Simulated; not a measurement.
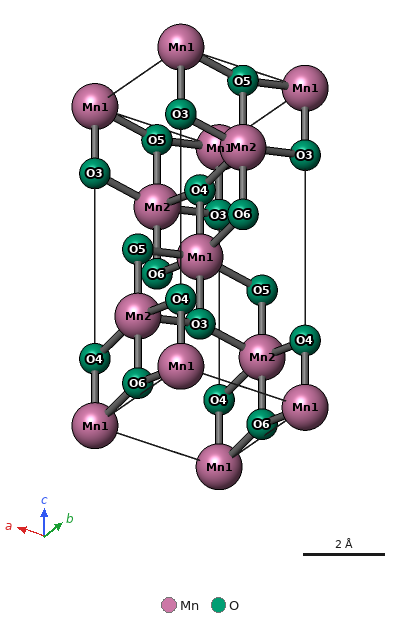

Fig. 1: The starting structure (ball-and-stick view of the cell 2 times as large as that of the calculation, set on its symmetry axes, seen at an oblique angle; atoms are numbered from 1 in the order of the input).

Geometry relaxation, with input and output: MnO2 (part 1 of 2)

- system: MnO2 (6 atoms in the cell)
- method: DFT PBE, scalar-relativistic, plane waves, PAW, spin-polarised

The structure was made by swapping elements on the sites of another compound; it need not be a known phase. It belongs to a series of runs on one base structure; here: Zr -> Mn on all its sites, cell and atoms relaxed. Figures and captions count atoms from 1; the log counts them from 0 in places.

The input:
```yaml
crystal:
  lattice:
    - [-1.8714134908, 1.8714134908, 4.501680997]
    - [1.8714134908, -1.8714134908, 4.501680997]
    - [1.8714134908, 1.8714134908, -4.501680997]
  atoms:
    - { symbol: Mn, position: [0.0, 0.0, 0.0], spin: 2.69 }
    - { symbol: Mn, position: [0.75, 0.25, 0.5], spin: 2.69 }
    - { symbol: O, position: [0.7903136178, 0.7903136178, 0.0] }
    - { symbol: O, position: [0.2096863822, 0.2096863822, 0.0] }
    - { symbol: O, position: [0.9596863822, 0.4596863822, 0.5] }
    - { symbol: O, position: [0.5403136178, 0.0403136178, 0.5] }
basis:
  ecutwfc: 420
kpoints:
  mp_grid: { grid: [14, 14, 14] }
hamiltonian:
  xc: pbe
scf:
  occupations: { method: gaussian, width: 0.1 }
output:
  forces: true
  stress: true
  eigenvalues: true
  populations: true
magnetization:
  spin_polarized: true
relax:
  adjacent_minimum: "off"
  f_tol: 0.01
  max_steps: 60
  cell: { stress_tol: 0.1 }
```

Hardware: 1 thread of AMD EPYC (Zen 5), 64 GiB of memory available, shared host.

Launched with:
```bash
dft run input.yaml --threads 1 --pin off --max-ram 2560MiB --backend cpu --events-out ev --progress --plain --runs-dir out
```

Output:
```
Engine: dft, x86_64-unknown-linux-gnu
Pseudopotentials: kind: paw
Pseudopotential: Mn, paw, valence charge 15, recommended cutoff 420 eV (normal), Mn.paw
Pseudopotential: O, paw, valence charge 6, recommended cutoff 420 eV (normal), O.paw
Functional definition: PBE
  parameter kappa = 0.804
  parameter beta = 0.06672455060314922
  exchange = pbe_x(kappa = kappa, mu = beta*pi^2/3)
  correlation = pbe_c(beta = beta)
Crystal: 6 atoms, lattice volume = 63.063 Å³
Basis set: ecut = 420 eV, 1259 PW (Γ), exchange–correlation on 72×72×72 points (8 copies of the dense FFT grid, shifted against one another)
Bands: 36, of which v1, the nominal top of the filled ones, is band 27 counted from 1 (26 counted from 0)
Symmetry: 16 space group operations
Space group: I41/amd (ITA 141), of the structure as read, at distance tolerance 4.0e-5 Å
Magnetic group: BNS 141.551 (UNI 1211), of the structure as read, at distance tolerance 4.0e-5 Å
k-points: 244 of 2744
Non-local potential: Mn, projectors of the file, l = 0: 3, l = 1: 2, l = 2: 3, l = 3: 1
Non-local potential: O, projectors of the file, l = 0: 2, l = 1: 2, l = 2: 1
PAW form: soft (Blöchl's): semilocal exchange-correlation on the pseudo side does not see the compensation charge
PAW one-centre angular grid: Mn, 590 points (default); XC on 64 Gauss nodes
PAW one-centre angular grid: O, 110 points (default); XC on 64 Gauss nodes
Initial density: superposition of atomic densities (chi_scale 0.1, normalization cell, long waves kept (reshape's long-wave potential 0.01 eV rms))
Starting moments: Σ|m| = 5.38 μB on 2 of 6 sites
Initial wavefunctions: pseudopotential atomic-orbital guess
Functional: x = pbe(κ = 0.804, μ = 0.2195149727645171), c = pbe(β = 0.06672455060314922)
SCF iter   1: F=—  HF=-10066.475203 eV  |F-HF|=—  |Δ(HF+E_count)|=         —  Δρ=7.94e-2 (↑7.94e-2 ↓2.79e-2)  dr2=3.38e0  dr2_m=1.14e0  M=5.938 μB ∫|m|=6.162 μB  β_m=0.30  ethr=3.10e-3  ⟨swp⟩=6.2  Hψ=65383  notcnv=0
Mixer restart at iter 1: flushing history
preconditioner: auto → Kerker (q_TF=auto, 2.659 Å⁻¹)  [metal: Δε(μ)=0.002 eV  Ē_g=10.377 eV  σ=0.100 eV  W_gap=0.01  n_scr=14 (ndim 8)  ℏωp=28.8 eV  f_vac=0.027  D(μ)=1.43/eV (n_scr^D=10)]
spin=Collinear: Kerker preconditioning applied to the charge; magnetization (m = ρ↑ − ρ↓) channel mixes plain (no charge-response kernel on spin).
SCF iter   2: F=—  HF=-10066.907448 eV  |F-HF|=—  |Δ(HF+E_count)|=   4.32e-1  Δρ=5.08e-2 (↑5.08e-2 ↓2.28e-2)  dr2=1.39e0  dr2_m=5.63e-1  M=5.977 μB ∫|m|=6.193 μB  β_m=0.55  ethr=3.10e-3  ⟨swp⟩=2.5  Hψ=30873  notcnv=0  defer=814
SCF iter   3: F=—  HF=-10067.124111 eV  |F-HF|=—  |Δ(HF+E_count)|=   2.17e-1  Δρ=1.54e-2 (↑1.54e-2 ↓1.07e-2)  dr2=4.95e-1  dr2_m=2.60e-2  M=5.999 μB ∫|m|=6.249 μB  β_m=0.57  ethr=2.57e-3  ⟨swp⟩=3.0  Hψ=34049  notcnv=0  defer=819
SCF iter   4: F=—  HF=-10067.093285 eV  |F-HF|=—  |Δ(HF+E_count)|=   3.08e-2  Δρ=6.34e-3 (↑6.34e-3 ↓4.40e-3)  dr2=9.02e-2  dr2_m=3.18e-3  M=6.000 μB ∫|m|=6.250 μB  β_m=0.79  ethr=9.16e-4  ⟨swp⟩=2.4  Hψ=28459  notcnv=0  defer=818
SCF iter   5: F=—  HF=-10067.103804 eV  |F-HF|=—  |Δ(HF+E_count)|=         —  Δρ=2.94e-3 (↑2.50e-3 ↓2.94e-3)  dr2=1.74e-2  dr2_m=2.24e-4  M=6.000 μB ∫|m|=6.242 μB  β_m=0.79  ethr=1.67e-4  ⟨swp⟩=2.3  Hψ=27921  notcnv=0  defer=818
Mixer restart at iter 5: flushing history
SCF iter   6: F=—  HF=-10067.109872 eV  |F-HF|=—  |Δ(HF+E_count)|=   6.07e-3  Δρ=2.67e-3 (↑2.67e-3 ↓1.56e-3)  dr2=9.75e-3  dr2_m=2.91e-4  M=6.000 μB ∫|m|=6.247 μB  β_m=0.69  ethr=3.22e-5  ⟨swp⟩=2.0  Hψ=33310  notcnv=0  defer=818
SCF iter   7: F=—  HF=-10067.109562 eV  |F-HF|=—  |Δ(HF+E_count)|=   3.10e-4  Δρ=1.02e-3 (↑8.58e-4 ↓1.02e-3)  dr2=3.00e-3  dr2_m=2.48e-5  M=6.000 μB ∫|m|=6.244 μB  β_m=0.85  ethr=1.81e-5  ⟨swp⟩=2.5  Hψ=30920  notcnv=0  defer=818
SCF iter   8: F=—  HF=-10067.111668 eV  |F-HF|=—  |Δ(HF+E_count)|=   2.11e-3  Δρ=3.54e-4 (↑3.54e-4 ↓3.40e-4)  dr2=4.79e-4  dr2_m=4.67e-7  M=6.000 μB ∫|m|=6.245 μB  β_m=0.89  ethr=5.55e-6  ⟨swp⟩=2.0  Hψ=24891  notcnv=0  defer=818
SCF iter   9: F=—  HF=-10067.112031 eV  |F-HF|=—  |Δ(HF+E_count)|=   3.63e-4  Δρ=9.65e-5 (↑9.59e-5 ↓9.65e-5)  dr2=3.88e-5  dr2_m=2.16e-7  M=6.000 μB ∫|m|=6.245 μB  β_m=0.86  ethr=8.87e-7  ⟨swp⟩=2.0  Hψ=24628  notcnv=0  defer=819
SCF iter  10: F=—  HF=-10067.111818 eV  |F-HF|=—  |Δ(HF+E_count)|=   2.13e-4  Δρ=9.71e-5 (↑9.71e-5 ↓7.74e-5)  dr2=1.33e-5  dr2_m=1.29e-7  M=6.000 μB ∫|m|=6.245 μB  β_m=0.93  ethr=7.19e-8  ⟨swp⟩=2.0  Hψ=26887  notcnv=0  defer=819
SCF iter  11: F=—  HF=-10067.111818 eV  |F-HF|=—  |Δ(HF+E_count)|=   5.01e-7  Δρ=9.52e-6 (↑8.90e-6 ↓9.52e-6)  dr2=2.34e-7  dr2_m=2.85e-9  M=6.000 μB ∫|m|=6.245 μB  β_m=0.96  ethr=2.46e-8  ⟨swp⟩=2.4  Hψ=27548  notcnv=0  defer=819
SCF iter  12: F=—  HF=-10067.111818 eV  |F-HF|=—  |Δ(HF+E_count)|=   1.34e-7  Δρ=3.27e-6 (↑3.27e-6 ↓3.02e-6)  dr2=2.35e-8  dr2_m=7.17e-11  M=6.000 μB ∫|m|=6.245 μB  β_m=0.98  ethr=4.33e-10  ⟨swp⟩=2.0  Hψ=24046  notcnv=0  defer=819
SCF iter  13: F=-10067.111818 eV  HF=-10067.111818 eV  |F-HF|=1.70e-8  |Δ(HF+E_count)|=   2.41e-8  Δρ=3.17e-6 (↑2.60e-6 ↓3.17e-6)  dr2=1.99e-8  dr2_m=2.02e-10  M=6.000 μB ∫|m|=6.245 μB  ethr=4.35e-11  ⟨swp⟩=7.8  Hψ=68545  notcnv=0
SCF 1 converged in 13 iterations: F = -10067.111818 eV  dr2 = 1.99e-8
  greatest PAW one-centre occupation: 1.000 electrons in one spin orbital (limit 2), on the Mn atom at site 1 (counted from 0), in its partial waves of l = 0
relax step   1: F+E_penalty+E_count = -10067.11181842 eV  Δ(F+E_penalty+E_count) = +0.000e0 eV  max|allowed force component| = 8.367e-3 eV/Å  Δτ_max = 0.0000 Å  P = -0.005 GPa  Ω = 63.063 Å³  (13 SCF iters, dr2 threshold 1.00e-7 eV, accepted)
Crystal: 6 atoms, lattice volume = 63.067 Å³
Initial density: handed on by an earlier stage of this run
Starting moments: Σ|m| = 5.38 μB on 2 of 6 sites; this step starts from the density that it was given
Initial wavefunctions: those handed on with the density
iter 1 solved again at ethr=1.27e-9 eV; its pass at ethr=3.10e-3 eV (dr2=6.86e-7 eV) is discarded
SCF iter   1: F=—  HF=-10067.111845 eV  |F-HF|=—  |Δ(HF+E_count)|=         —  Δρ=6.54e-5 (↑6.54e-5 ↓4.32e-5)  dr2=1.50e-6  dr2_m=6.85e-7  M=6.000 μB ∫|m|=6.245 μB  β_m=0.65  ethr=1.27e-9  ⟨swp⟩=3.0  Hψ=83510  notcnv=0
preconditioner: auto → Kerker (q_TF=auto, 2.373 Å⁻¹)  [metal: Δε(μ)=0.013 eV  Ē_g=10.652 eV  σ=0.100 eV  W_gap=0.07  n_scr=10 (ndim 8)  ℏωp=28.8 eV  f_vac=0.121  D(μ)=0.63/eV (n_scr^D=0)]
spin=Collinear: Kerker preconditioning applied to the charge; magnetization (m = ρ↑ − ρ↓) channel mixes plain (no charge-response kernel on spin).
SCF iter   2: F=—  HF=-10067.111846 eV  |F-HF|=—  |Δ(HF+E_count)|=   8.26e-7  Δρ=2.62e-5 (↑2.62e-5 ↓1.84e-5)  dr2=2.91e-7  dr2_m=1.23e-7  M=6.000 μB ∫|m|=6.245 μB  β_m=0.65  ethr=1.27e-9  ⟨swp⟩=2.2  Hψ=27536  notcnv=0
SCF iter   3: F=—  HF=-10067.111846 eV  |F-HF|=—  |Δ(HF+E_count)|=   2.19e-7  Δρ=4.82e-6 (↑4.82e-6 ↓3.81e-6)  dr2=9.37e-9  dr2_m=6.19e-9  M=6.000 μB ∫|m|=6.245 μB  β_m=0.71  ethr=5.39e-10  ⟨swp⟩=2.0  Hψ=28080  notcnv=0
SCF iter   4: F=-10067.111846 eV  HF=-10067.111846 eV  |F-HF|=4.59e-8  |Δ(HF+E_count)|=   1.12e-8  Δρ=6.09e-6 (↑3.25e-6 ↓6.09e-6)  dr2=5.22e-8  dr2_m=1.78e-9  M=6.000 μB ∫|m|=6.245 μB  ethr=1.74e-11  ⟨swp⟩=1.5  Hψ=49718  notcnv=0
SCF 2 converged in 4 iterations: F = -10067.111846 eV  dr2 = 5.22e-8
relax step   2: F+E_penalty+E_count = -10067.11184629 eV  Δ(F+E_penalty+E_count) = -2.787e-5 eV  max|allowed force component| = 7.094e-3 eV/Å  Δτ_max = 0.0004 Å  P = -0.002 GPa  Ω = 63.067 Å³  energy of the carried Pulay correction = -1.319e-5 eV  (4 SCF iters, dr2 threshold 1.80e-7 eV, accepted)
Crystal: 6 atoms, lattice volume = 63.068 Å³
iter 1 solved again at ethr=2.92e-9 eV; its pass at ethr=3.10e-3 eV (dr2=1.58e-6 eV) is discarded
SCF iter   1: F=—  HF=-10067.111879 eV  |F-HF|=—  |Δ(HF+E_count)|=         —  Δρ=8.09e-5 (↑8.09e-5 ↓6.68e-5)  dr2=4.31e-6  dr2_m=9.33e-7  M=6.000 μB ∫|m|=6.245 μB  β_m=0.65  ethr=2.92e-9  ⟨swp⟩=3.0  Hψ=83490  notcnv=0
eigensolver tolerance schedule calibrated: the retry pair's looser diagonalisation under-reported the residual by θ = 0.63 (0.11/decade); ethr = c·dr2/N_el runs at the constant in force after the calibration composes with the one it found (an armed cap, an earlier calibration), c = 9.0e-2
preconditioner: auto → Kerker (q_TF=auto, 2.373 Å⁻¹)  [metal: Δε(μ)=0.013 eV  Ē_g=10.651 eV  σ=0.100 eV  W_gap=0.07  n_scr=10 (ndim 8)  ℏωp=28.8 eV  f_vac=0.121  D(μ)=0.63/eV (n_scr^D=0)]
spin=Collinear: Kerker preconditioning applied to the charge; magnetization (m = ρ↑ − ρ↓) channel mixes plain (no charge-response kernel on spin).
SCF iter   2: F=—  HF=-10067.111880 eV  |F-HF|=—  |Δ(HF+E_count)|=   1.15e-6  Δρ=3.17e-5 (↑3.17e-5 ↓2.90e-5)  dr2=9.35e-7  dr2_m=1.53e-7  M=6.000 μB ∫|m|=6.245 μB  β_m=0.65  ethr=2.92e-9  ⟨swp⟩=2.1  Hψ=26524  notcnv=0
SCF iter   3: F=—  HF=-10067.111881 eV  |F-HF|=—  |Δ(HF+E_count)|=   4.54e-7  Δρ=7.99e-6 (↑7.99e-6 ↓6.80e-6)  dr2=4.91e-8  dr2_m=1.29e-8  M=6.000 μB ∫|m|=6.246 μB  β_m=0.70  ethr=1.56e-9  ⟨swp⟩=2.4  Hψ=31654  notcnv=0
SCF iter   4: F=—  HF=-10067.111881 eV  |F-HF|=—  |Δ(HF+E_count)|=   6.29e-9  Δρ=4.51e-6 (↑2.37e-6 ↓4.51e-6)  dr2=2.40e-8  dr2_m=1.75e-9  M=6.000 μB ∫|m|=6.246 μB  β_m=0.80  ethr=8.21e-11  ⟨swp⟩=2.0  Hψ=28877  notcnv=0
SCF iter   5: F=-10067.111881 eV  HF=-10067.111881 eV  |F-HF|=2.35e-10  |Δ(HF+E_count)|=   5.85e-9  Δρ=1.68e-6 (↑1.68e-6 ↓8.78e-7)  dr2=1.53e-9  dr2_m=4.36e-10  M=6.000 μB ∫|m|=6.246 μB  ethr=4.01e-11  ⟨swp⟩=1.5  Hψ=58532  notcnv=0
SCF 3 converged in 5 iterations: F = -10067.111881 eV  dr2 = 1.53e-9
relax step   3: F+E_penalty+E_count = -10067.11188080 eV  Δ(F+E_penalty+E_count) = -3.451e-5 eV  max|allowed force component| = 5.014e-5 eV/Å  Δτ_max = 0.0003 Å  P = -0.005 GPa  Ω = 63.068 Å³  energy of the carried Pulay correction = -7.536e-6 eV  (5 SCF iters, dr2 threshold 8.12e-8 eV, accepted)
Initial wavefunctions: pseudopotential atomic-orbital guess (no wavefunctions were taken with the density)
iter 1 solved again at ethr=7.16e-8 eV; its pass at ethr=3.10e-3 eV (dr2=3.87e-5 eV) is discarded
SCF iter   1: F=—  HF=-10067.111905 eV  |F-HF|=—  |Δ(HF+E_count)|=         —  Δρ=4.84e-6 (↑4.84e-6 ↓4.64e-6)  dr2=8.04e-9  dr2_m=8.96e-10  M=6.000 μB ∫|m|=6.246 μB  β_m=0.65  ethr=7.16e-8  ⟨swp⟩=3.3  Hψ=115756  notcnv=0
eigensolver tolerance schedule: the retry pair's looser diagonalisation over-reported the residual by 4812.67 of it (diagonalisation noise at 0.13 of the residual, at the tolerance the schedule requests for it); recorded, not acted on — ethr = c·dr2/N_el stays at c = 1.0e-1
spin=Collinear: Kerker preconditioning applied to the charge; magnetization (m = ρ↑ − ρ↓) channel mixes plain (no charge-response kernel on spin).
SCF iter   2: F=—  HF=-10067.111905 eV  |F-HF|=—  |Δ(HF+E_count)|=   1.65e-8  Δρ=1.82e-6 (↑1.81e-6 ↓1.82e-6)  dr2=1.53e-9  dr2_m=1.62e-10  M=6.000 μB ∫|m|=6.246 μB  β_m=0.65  ethr=1.49e-11  ⟨swp⟩=2.7  Hψ=34746  notcnv=0
SCF iter   3: F=—  HF=-10067.111905 eV  |F-HF|=—  |Δ(HF+E_count)|=   3.98e-9  Δρ=6.19e-7 (↑6.19e-7 ↓3.44e-7)  dr2=4.05e-10  dr2_m=1.61e-11  M=6.000 μB ∫|m|=6.246 μB  β_m=0.60  ethr=2.83e-12  ⟨swp⟩=2.0  Hψ=26865  notcnv=0
SCF iter   4: F=—  HF=-10067.111905 eV  |F-HF|=—  |Δ(HF+E_count)|=  1.42e-10  Δρ=2.59e-7 (↑2.59e-7 ↓2.13e-7)  dr2=1.15e-10  dr2_m=2.64e-12  M=6.000 μB ∫|m|=6.246 μB  β_m=0.80  ethr=1.00e-12  ⟨swp⟩=2.3  Hψ=24227  notcnv=0
SCF iter   5: F=-10067.111905 eV  HF=-10067.111905 eV  |F-HF|=1.35e-10  |Δ(HF+E_count)|=  2.13e-10  Δρ=3.21e-7 (↑2.07e-7 ↓3.21e-7)  dr2=1.72e-10  dr2_m=3.90e-12  M=6.000 μB ∫|m|=6.246 μB  ethr=1.00e-12  ⟨swp⟩=2.2  Hψ=59784  notcnv=0
SCF 4 converged in 5 iterations: F = -10067.111905 eV  dr2 = 1.72e-10
relax step   4: F+E_penalty+E_count = -10067.11190467 eV  Δ(F+E_penalty+E_count) = -2.387e-5 eV  max|allowed force component| = 6.559e-5 eV/Å  Δτ_max = 0.0000 Å  P = -0.004 GPa  Ω = 63.068 Å³  stress off target by 9.58e-3 GPa  SCF on the basis re-selected at this cell (its energy is not comparable with the rows above)  (5 SCF iters)
```

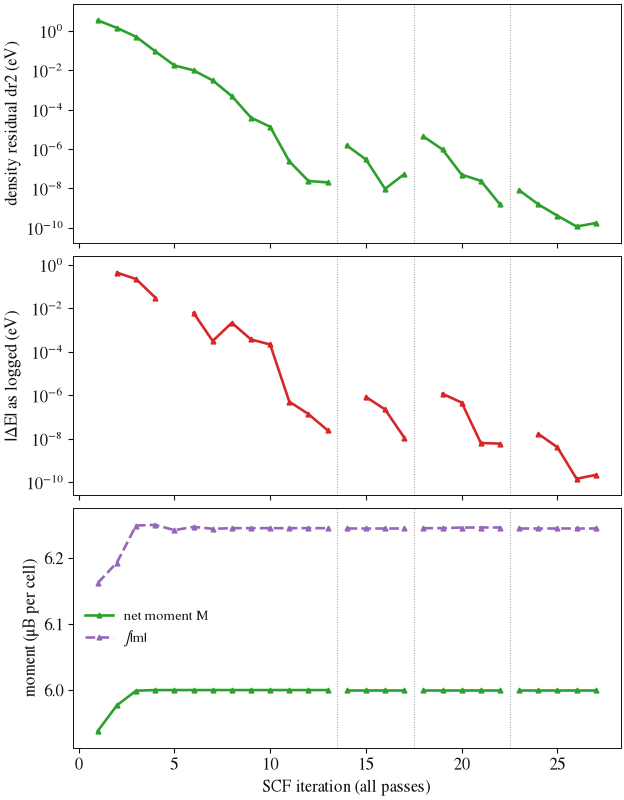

Fig. 2: Convergence of the self-consistent field: density residual dr2, size of the energy change and magnetic moment against the SCF iteration. The dotted lines part the SCF passes of the relaxation: geometry steps, rejected trials and re-solves on a re-selected basis. The passes take 13, 4, 5 and 5 iterations. The net moment stays at 6.0 μB per cell.
